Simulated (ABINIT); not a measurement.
# Cs2SnBr6 (Fm-3m): changed settings of a GW run in ABINIT

A base run on Cs2SnBr6 (Fm-3m), then changed inputs.

Method: LDA and many-body steps on it, plane waves, in ABINIT 10.8.3.

## (1) Starting point

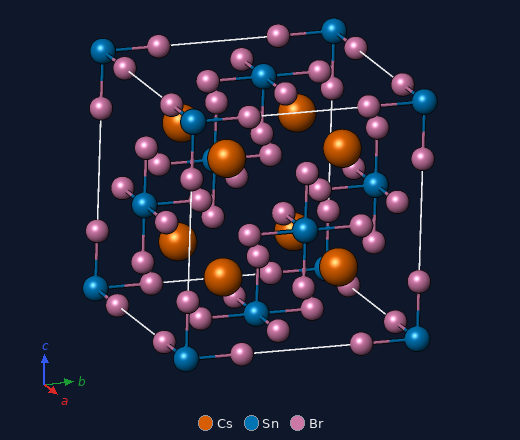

The starting structure, seen slightly off an axis (caesium orange, tin blue, bromine pink). This picture shows the conventional cell, with its axes. Some periodic images of atoms are drawn too.

As a file:

```cif
data_structure
_symmetry_space_group_name_H-M 'P 1'
_symmetry_Int_Tables_number 1
_cell_length_a 7.6555
_cell_length_b 7.6555
_cell_length_c 7.6555
_cell_angle_alpha 60.000
_cell_angle_beta 60.000
_cell_angle_gamma 60.000
_cell_volume 317.25
loop_
_atom_site_label
_atom_site_type_symbol
_atom_site_fract_x
_atom_site_fract_y
_atom_site_fract_z
_atom_site_occupancy
Cs1 Cs 0.75000 0.75000 0.75000 1
Cs2 Cs 0.25000 0.25000 0.25000 1
Sn3 Sn 0.00000 0.00000 0.00000 1
Br4 Br 0.24148 0.24148 0.75852 1
Br5 Br 0.75852 0.75852 0.24148 1
Br6 Br 0.75852 0.24148 0.24148 1
Br7 Br 0.24148 0.75852 0.24148 1
Br8 Br 0.24148 0.75852 0.75852 1
Br9 Br 0.75852 0.24148 0.75852 1
```

 The runs that relaxed it are not among those shown. Spin-orbit coupling is left out unless a step names it.

## (2) Screening, 2×2×2 mesh, 233 bands, screening to 108.8 eV

This step: ABINIT 10.8.3; RPA screening on LDA, plane waves, norm-conserving pseudopotentials.

The RPA dielectric matrix is built and inverted for each q.

run.abi

```
acell 3*1.0 Angstrom
rprim 
  0.000000000000 5.413250000000 5.413250000000
  5.413250000000 0.000000000000 5.413250000000
  5.413250000000 5.413250000000 -0.000000000000
ntypat 3
znucl 55 50 35
natom 9
typat 1 1 2 3 3 3 3 3 3
xred 
  0.750000000000 0.750000000000 0.750000000000
  0.250000000000 0.250000000000 0.250000000000
  -0.000000000000 0.000000000000 0.000000000000
  0.241484632260 0.241484632260 0.758515367740
  0.758515367740 0.758515367740 0.241484632260
  0.758515367740 0.241484632260 0.241484632260
  0.241484632260 0.758515367740 0.241484632260
  0.241484632260 0.758515367740 0.758515367740
  0.758515367740 0.241484632260 0.758515367740
pp_dirpath "pseudos"
pseudos "Cs.upf, Sn.upf, Br.upf"
ecut 32
ngkpt 2 2 2
nshiftk 1
shiftk 0 0 0
kptopt 1
chksymbreak 0
istwfk *1
occopt 1
irdwfk 1
optdriver 3
nband 233
ecuteps 4
inclvkb 2
awtr 1
symchi 1
indata_prefix "in"
outdata_prefix "out"
tmpdata_prefix "tmp"
```

Started as:

```bash
$ OMP_NUM_THREADS=1 mpirun -n 8 abinit run.abi > log
```

The log of the run:

```text
.Version 10.8.3 of ABINIT. v10.8.2 released Aug 2026.

 Symmetries : space group Fm -3 m (#225); Bravais cF (face-center cubic)
[... echo of the input left out ...]
== DATASET  1 ==================================================================
-   mpi_nproc: 8, omp_nthreads: 1 (-1 if OMP is not activated)

--- !DatasetInfo
iteration_state: {dtset: 1, }
dimensions: {natom: 9, nkpt: 3, mband: 233, nsppol: 1, nspinor: 1, nspden: 1, mpw: 18542, }
cutoff_energies: {ecut:  32.0, pawecutdg:  -1.0, }
electrons: {nelect:   7.40000000E+01, charge:   0.00000000E+00, occopt:   1.00000000E+00, tsmear:   1.00000000E-02, }

 SCREENING: Calculation of the susceptibility and dielectric matrices

 Based on a program developped by R.W. Godby, V. Olevano, G. Onida, and L. Reining.
 Incorporated in ABINIT by V. Olevano, G.-M. Rignanese, and M. Torrent.
.Using double precision arithmetic ; gwpc =  8

[... cell and pseudopotentials left out ...]
--------------------------------------------------------------------------------

 ==== K-mesh for the wavefunctions ====
 Number of points in the irreducible wedge :     3
[... list of points left out ...]
 Together with 48 symmetry operations and time-reversal symmetry
 yields     8 points in the full Brillouin Zone.

 ==== Q-mesh for the screening function ====
 Number of points in the irreducible wedge :     3
[... list of points left out ...]
 Together with 48 symmetry operations and time-reversal symmetry
 yields     8 points in the full Brillouin Zone.

 setmesh: FFT mesh size selected  =    50x   50x   50
          total number of points  =       125000

 vcoul_init : cutoff-mode = AUXILIARY_FUNCTION
 q-points for optical limit:   1
     1)      0.000010    0.000020    0.000030

- screening: taking advantage of time-reversal symmetry
- Maximum band index for partially occupied states nbvw = 37
- Remaining bands to be divided among processors   nbcw = 196
- Number of bands treated by each node ~24

 Number of electrons calculated from density =   74.0000; Expected =   74.0000
 average of density, n =  0.034565
 r_s =    1.9044
 omega_plasma =   17.9337 [eV]

 calculating chi0 at frequencies [eV] :
  1    0.000000E+00    0.000000E+00
  2    0.000000E+00    1.793375E+01

--------------------------------------------------------------------------------
  q-point number  1        q = ( 0.000000, 0.000000, 0.000000) [r.l.u.]
--------------------------------------------------------------------------------
[... chi0 elements left out ...]
 For q-point:  0.000010 0.000020 0.000030
  dielectric constant =   4.1860
  dielectric constant without local fields =   5.1679

  Average fulfillment of the sum rule on Im[epsilon] for q-point    1 :     71.56  [%]
[... wings left out ...]
  q-point number  2        q = ( 0.500000, 0.000000, 0.000000) [r.l.u.]
--------------------------------------------------------------------------------
[... chi0 elements left out ...]
  Average fulfillment of the sum rule on Im[epsilon] for q-point    2 :     77.26  [%]

 [... 1 further q-points ...]
```

It took 2 min on 8 MPI ranks of Arm Neoverse V2, shared host; peak memory 7.1 GiB; 16 min of CPU time.

Numbers from this step:

```
ε∞ with local fields, on this mesh, along the program's q direction : 4.186
the same without local fields                                       : 5.168
plasma frequency                                                    : 17.93 eV
plane waves in the screening matrix                                 : 869
```

Local fields lower ε∞ by 19 %. On a Γ-centred mesh this coarse the value itself is usually too large, while a short band sum pulls it down.

## (3) Base

The self-energy is evaluated for the states that the input lists, and the levels follow from it, in one-shot runs by the linearised quasiparticle equation.

This step: G0W0 on LDA, plane waves, norm-conserving pseudopotentials.

Changes to run.abi since step 2:

```diff
@@ -30,8 +30,15 @@
 irdwfk 1
-optdriver 3
+optdriver 4
 nband 233
+gwcalctyp 0
+ecutsigx 32
+symsigma 1
+nkptgw 1
+kptgw 
+  0.0000000000 0.0000000000 0.0000000000
+bdgw 
+  35 39
 ecuteps 4
-inclvkb 2
-awtr 1
-symchi 1
+irdscr 1
+ppmodel 1
 indata_prefix "in"
```

The log of the run:

```text
.Version 10.8.3 of ABINIT. v10.8.2 released Aug 2026.

 Symmetries : space group Fm -3 m (#225); Bravais cF (face-center cubic)
[... echo of the input left out ...]
== DATASET  1 ==================================================================
-   mpi_nproc: 8, omp_nthreads: 1 (-1 if OMP is not activated)

--- !DatasetInfo
iteration_state: {dtset: 1, }
dimensions: {natom: 9, nkpt: 3, mband: 233, nsppol: 1, nspinor: 1, nspden: 1, mpw: 18542, }
cutoff_energies: {ecut:  32.0, pawecutdg:  -1.0, }
electrons: {nelect:   7.40000000E+01, charge:   0.00000000E+00, occopt:   1.00000000E+00, tsmear:   1.00000000E-02, }

 SIGMA: Calculation of the GW corrections

 Based on a program developped by R.W. Godby, V. Olevano, G. Onida, and L. Reining.
 Incorporated in ABINIT by V. Olevano, G.-M. Rignanese, and M. Torrent.
.Using double precision arithmetic ; gwpc =  8

[... cell and pseudopotentials left out ...]
--------------------------------------------------------------------------------

 ==== K-mesh for the wavefunctions ====
 Number of points in the irreducible wedge :     3
[... list of points left out ...]
 Together with 48 symmetry operations and time-reversal symmetry
 yields     8 points in the full Brillouin Zone.

 ==== Q-mesh for screening function ====
 Number of points in the irreducible wedge :     3
[... list of points left out ...]
 Together with 48 symmetry operations and time-reversal symmetry
 yields     8 points in the full Brillouin Zone.

 vcoul_init : cutoff-mode = AUXILIARY_FUNCTION
 q-points for optical limit:   1
     1)      0.000010    0.000020    0.000030
 setmesh: FFT mesh size selected  =    75x   75x   75
          total number of points  =       421875

 Number of electrons calculated from density =   74.0000; Expected =   74.0000
 average of density, n =  0.034565
 r_s =    1.9044
 omega_plasma =   17.9337 [eV]

 === KS Band Gaps ===
  >>>> For spin  1
   Minimum direct gap =   1.1916 [eV], located at k-point      :   0.0000  0.0000  0.0000
   Fundamental gap    =   1.1916 [eV], Top of valence bands at :   0.0000  0.0000  0.0000
                                       Bottom of conduction at :   0.0000  0.0000  0.0000
 SIGMA fundamental parameters:
 PLASMON POLE MODEL  1
 number of plane-waves for SigmaX                18499
 number of plane-waves for SigmaC and W            869
 number of plane-waves for wavefunctions         18499
 number of bands                                   233
 number of independent spin polarizations            1
 number of spinorial components                      1
 number of k-points in IBZ                           3
 number of q-points in IBZ                           3
 number of symmetry operations                      48
 number of k-points in BZ                            8
 number of q-points in BZ                            8
 number of frequencies for dSigma/dE                 9
 frequency step for dSigma/dE [eV]                0.25
 number of omega for Sigma on real axis              0
 max omega for Sigma on real axis  [eV]           0.00
 zcut for avoiding poles [eV]                     0.10

 EPSILON^-1 parameters (SCR file):
 dimension of the eps^-1 matrix on file            869
 dimension of the eps^-1 matrix used               869
 number of plane-waves for wavefunctions         18499
 number of bands                                   233
 number of q-points in IBZ                           3
 number of frequencies                               2
 number of real frequencies                          1
 number of imag frequencies                          1

 matrix elements of self-energy operator (all in [eV])

 Perturbative Calculation

--- !SelfEnergy_ee
iteration_state: {dtset: 1, }
kpoint     : [   0.000,    0.000,    0.000, ]
spin       : 1
KS_gap     :    1.192
QP_gap     :    3.048
Delta_QP_KS:    1.856
data: !SigmaeeData |
     Band     E0 <VxcDFT>   SigX SigC(E0)      Z dSigC/dE  Sig(E)    E-E0       E
       35   0.944 -13.008 -16.449   2.599   0.799  -0.251 -13.681  -0.674   0.270
       36   0.944 -13.008 -16.449   2.599   0.799  -0.251 -13.681  -0.674   0.270
       37   0.944 -13.008 -16.449   2.599   0.799  -0.251 -13.681  -0.674   0.270
       38   2.136 -11.867  -8.563  -1.857   0.818  -0.223 -10.684   1.182   3.318
       39   5.716  -7.639  -3.262  -3.053   0.850  -0.176  -6.513   1.126   6.842

== END DATASET(S) ==============================================================
================================================================================

 -outvars: echo values of variables after computation  --------
           etotal      0.0000000000E+00
            nband         233
             nkpt           3
          spgroup         225
 [... the other variables as echoed above ...]

 Calculation completed.
```

The job ended after 19 s (8 MPI ranks; peak memory 4.6 GiB).

This step gave:

- G0W0 gap on the points computed: 3.048 eV
- starting gap on the mesh: 1.192 eV
- k of the valence top: 0, 0, 0
- k of the conduction bottom: 0, 0, 0
- Z at the valence top: 0.799
- Z at the conduction bottom: 0.818
- least direct G0W0 gap on the computed points: 3.048 eV

The gap on the mesh goes from 1.19 eV to 3.05 eV, a correction of +1.86 eV.

## (4) No symmetry in the self-energy

Changes to run.abi since step 3:

```diff
@@ -34,3 +34,3 @@
 ecutsigx 32
-symsigma 1
+symsigma 0
 nkptgw 1
```

The log of the run:

```text
.Version 10.8.3 of ABINIT. v10.8.2 released Aug 2026.

 Symmetries : space group Fm -3 m (#225); Bravais cF (face-center cubic)
[... echo of the input left out ...]
== DATASET  1 ==================================================================
-   mpi_nproc: 8, omp_nthreads: 1 (-1 if OMP is not activated)

--- !DatasetInfo
iteration_state: {dtset: 1, }
dimensions: {natom: 9, nkpt: 3, mband: 233, nsppol: 1, nspinor: 1, nspden: 1, mpw: 18542, }
cutoff_energies: {ecut:  32.0, pawecutdg:  -1.0, }
electrons: {nelect:   7.40000000E+01, charge:   0.00000000E+00, occopt:   1.00000000E+00, tsmear:   1.00000000E-02, }

 SIGMA: Calculation of the GW corrections

 Based on a program developped by R.W. Godby, V. Olevano, G. Onida, and L. Reining.
 Incorporated in ABINIT by V. Olevano, G.-M. Rignanese, and M. Torrent.
.Using double precision arithmetic ; gwpc =  8

[... cell and pseudopotentials left out ...]
--------------------------------------------------------------------------------

 ==== K-mesh for the wavefunctions ====
 Number of points in the irreducible wedge :     3
[... list of points left out ...]
 Together with 48 symmetry operations and time-reversal symmetry
 yields     8 points in the full Brillouin Zone.

 ==== Q-mesh for screening function ====
 Number of points in the irreducible wedge :     3
[... list of points left out ...]
 Together with 48 symmetry operations and time-reversal symmetry
 yields     8 points in the full Brillouin Zone.

 vcoul_init : cutoff-mode = AUXILIARY_FUNCTION
 q-points for optical limit:   1
     1)      0.000010    0.000020    0.000030
 setmesh: FFT mesh size selected  =    75x   75x   75
          total number of points  =       421875

 Number of electrons calculated from density =   74.0000; Expected =   74.0000
[...]
number of q-points in IBZ                           3
 number of symmetry operations                      48
 number of k-points in BZ                            8
 number of q-points in BZ                            8
 number of frequencies for dSigma/dE                 9
 frequency step for dSigma/dE [eV]                0.25
 number of omega for Sigma on real axis              0
 max omega for Sigma on real axis  [eV]           0.00
 zcut for avoiding poles [eV]                     0.10

 EPSILON^-1 parameters (SCR file):
 dimension of the eps^-1 matrix on file            869
 dimension of the eps^-1 matrix used               869
 number of plane-waves for wavefunctions         18499
 number of bands                                   233
 number of q-points in IBZ                           3
 number of frequencies                               2
 number of real frequencies                          1
 number of imag frequencies                          1

 matrix elements of self-energy operator (all in [eV])

 Perturbative Calculation

--- !SelfEnergy_ee
iteration_state: {dtset: 1, }
kpoint     : [   0.000,    0.000,    0.000, ]
spin       : 1
KS_gap     :    1.192
QP_gap     :    3.048
Delta_QP_KS:    1.857
data: !SigmaeeData |
     Band     E0 <VxcDFT>   SigX SigC(E0)      Z dSigC/dE  Sig(E)    E-E0       E
       35   0.944 -13.008 -16.449   2.599   0.799  -0.251 -13.681  -0.673   0.271
       36   0.944 -13.008 -16.449   2.598   0.799  -0.251 -13.682  -0.674   0.270
       37   0.944 -13.008 -16.449   2.598   0.799  -0.251 -13.682  -0.674   0.270
       38   2.136 -11.867  -8.563  -1.857   0.818  -0.223 -10.684   1.182   3.318
       39   5.716  -7.639  -3.262  -3.053   0.850  -0.176  -6.513   1.126   6.842

== END DATASET(S) ==============================================================
================================================================================

 -outvars: echo values of variables after computation  --------
           etotal      0.0000000000E+00
            nband         233
             nkpt           3
          spgroup         225
 [... the other variables as echoed above ...]

 Calculation completed.
```

Run time: 43 s. Hardware: 8 MPI ranks; peak memory 4.6 GiB.

This step gave:

| Property | Result |
| --- | --- |
| G0W0 gap on the points computed | 3.047 eV |
| starting gap on the mesh | 1.192 eV |
| k of the valence top | 0, 0, 0 |
| k of the conduction bottom | 0, 0, 0 |
| Z at the valence top | 0.799 |
| Z at the conduction bottom | 0.818 |
| least direct G0W0 gap on the computed points | 3.047 eV |

Against G0W0 in ABINIT (2×2×2 mesh, 233 bands, screening to 108.8 eV, Godby-Needs plasmon pole), the gap moves by −0.001 eV.

## (5) Broadening of the poles

Changes to run.abi since step 4:

```diff
@@ -34,3 +34,3 @@
 ecutsigx 32
-symsigma 0
+symsigma 1
 nkptgw 1
@@ -43,2 +43,3 @@
 ppmodel 1
+zcut 0.01 eV
 indata_prefix "in"
```

The log of the run:

```text
.Version 10.8.3 of ABINIT. v10.8.2 released Aug 2026.

 Symmetries : space group Fm -3 m (#225); Bravais cF (face-center cubic)
[... echo of the input left out ...]
== DATASET  1 ==================================================================
-   mpi_nproc: 8, omp_nthreads: 1 (-1 if OMP is not activated)

--- !DatasetInfo
iteration_state: {dtset: 1, }
dimensions: {natom: 9, nkpt: 3, mband: 233, nsppol: 1, nspinor: 1, nspden: 1, mpw: 18542, }
cutoff_energies: {ecut:  32.0, pawecutdg:  -1.0, }
[...]
37   0.944 -13.008 -16.449   2.599   0.799  -0.251 -13.681  -0.674   0.270
       38   2.136 -11.867  -8.563  -1.857   0.818  -0.223 -10.684   1.182   3.318
       39   5.716  -7.639  -3.262  -3.053   0.851  -0.176  -6.513   1.126   6.841

== END DATASET(S) ==============================================================
================================================================================

 -outvars: echo values of variables after computation  --------
           etotal      0.0000000000E+00
            nband         233
             nkpt           3
          spgroup         225
 [... the other variables as echoed above ...]

 Calculation completed.
```

Run time: 19 s. Hardware: 8 MPI ranks; peak memory 4.5 GiB; 2.6 min of CPU time.

This step gave:

| Item | Value |
| --- | --- |
| G0W0 gap on the points computed | 3.048 eV |
| starting gap on the mesh | 1.192 eV |
| k of the valence top | 0, 0, 0 |
| k of the conduction bottom | 0, 0, 0 |
| least direct G0W0 gap on the computed points | 3.048 eV |

Against G0W0 in ABINIT (2×2×2 mesh, 233 bands, screening to 108.8 eV, Godby-Needs plasmon pole), the gap moves by +0.000 eV.

[end of part 1 of 2]

[Paths, hosts, dates, memory and timing lines, banners, echoed tables and standing remarks are left out of the program output.]

[Logs are printed without paths, hosts, clocks, repeated set-up lines and the standing remarks that a program may print on its own settings, such as how far it seeks lower states.]

[Runs of the session that timed out or met a known fault of the program may be left out.]

[Hosts, paths, dates, database ids (printed as entryN), source tags and the programs' standing remarks are cut or masked in the printed files.]

[G0W0 gaps are taken among the corrected bands and points alone; a level outside them can change the order at an edge.]

[Where the unnamed code stands beside ABINIT at settings called matched, ABINIT's density can come from a denser mesh and the files from another edition; pairs whose starting gaps differed by over 0.03 eV were left out, so agreement reads better than it is.]
